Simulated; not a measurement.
SiNH4S (charge +1): single-point calculation

System: SiNH4S, charge +1.
Method: RKS r2SCAN-D4/def2-TZVPP.

The geometry comes from this level: PBE0-D4/def2-TZVP.

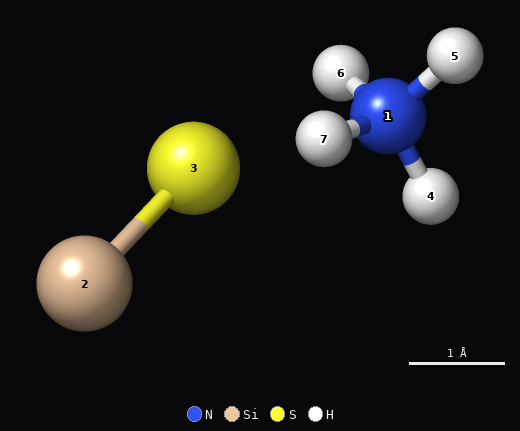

Fig. 1: The structure as given in the input (ball-and-stick view, seen at a tilt; atoms are numbered from 1 in the order of the input).

## Input file
```yaml
crystal:
  periodic: [false, false, false]
  atoms:
    - {symbol: N, position_ang: [-0.676619, 0.740509, -0.596224]}
    - {symbol: Si, position_ang: [2.080432, -2.706099, 1.723826]}
    - {symbol: S, position_ang: [1.199020, -1.016065, 1.302475]}
    - {symbol: H, position_ang: [-0.753319, 0.361292, -1.540902]}
    - {symbol: H, position_ang: [-0.261653, 1.672677, -0.636104]}
    - {symbol: H, position_ang: [-1.605235, 0.799816, -0.175878]}
    - {symbol: H, position_ang: [-0.068495, 0.115631, -0.011899]}
basis:
  gaussian: {orbitals: def2-TZVPP}
total_charge: 1
hamiltonian: {xc: r2scan, dispersion: d4}
```

Run as:
```bash
dft run in.yaml --threads 2 --pin off --events-out ev --progress --plain --max-ram 4352MiB
```

## What the program printed
```
Functional definition: r2SCAN
  name "r2SCAN"
  cite "Furness, Kaplan, Ning, Perdew & Sun, J. Phys. Chem. Lett. 11, 8208 (2020) doi:10.1021/acs.jpclett.0c02405"
  cite "Furness, Kaplan, Ning, Perdew & Sun, J. Phys. Chem. Lett. 11, 9248 (2020) doi:10.1021/acs.jpclett.0c03077"
  parent r2scan
  parameter k0 = 0.174
  parameter k1 = 0.065
  parameter a1 = 4.9479
  exchange = r2scan_x(k0 = k0, k1 = k1, a1 = a1)
  correlation = r2scan_c
963 factors; their error is unknown
mean field evaluation 1: about -20247.6168 eV, gradient 8.1e1 eV
mean field evaluation 2: about -20196.1370 eV, gradient 1.4e2 eV
mean field evaluation 4: about -20260.6177 eV, gradient 7.9e0 eV
mean field evaluation 8: about -20260.7447 eV, gradient 5.7e-2 eV
mean field evaluation 16: about -20260.7180 eV, gradient 4.9e-5 eV
mean field -20260.71795560 eV, -744.5676516604 hartree, gradient 4.9e-5 eV, S^2 0.000000; 0 other end points of the search recorded, 0 dependent functions left out
reference -20260.71796585 eV, -744.5676520373 hartree; 20, 20 occupied and 151, 151 virtual orbitals, 963 factors
Total energy: -20260.74161165 eV, -744.5685210043 hartree
```

## Key numbers

```tsv
quantity	value
outcome	converged
total energy	−20260.7416 eV
mean-field energy	−20260.7180 eV
dispersion energy	−0.0236 eV
SCF solution under orbital rotations	stable
hardware	2 threads of Arm Neoverse V1, 23 GiB of memory available, shared host
wall time	2.9 s (CPU time 5.3 s)
peak memory	0.19 GiB
```
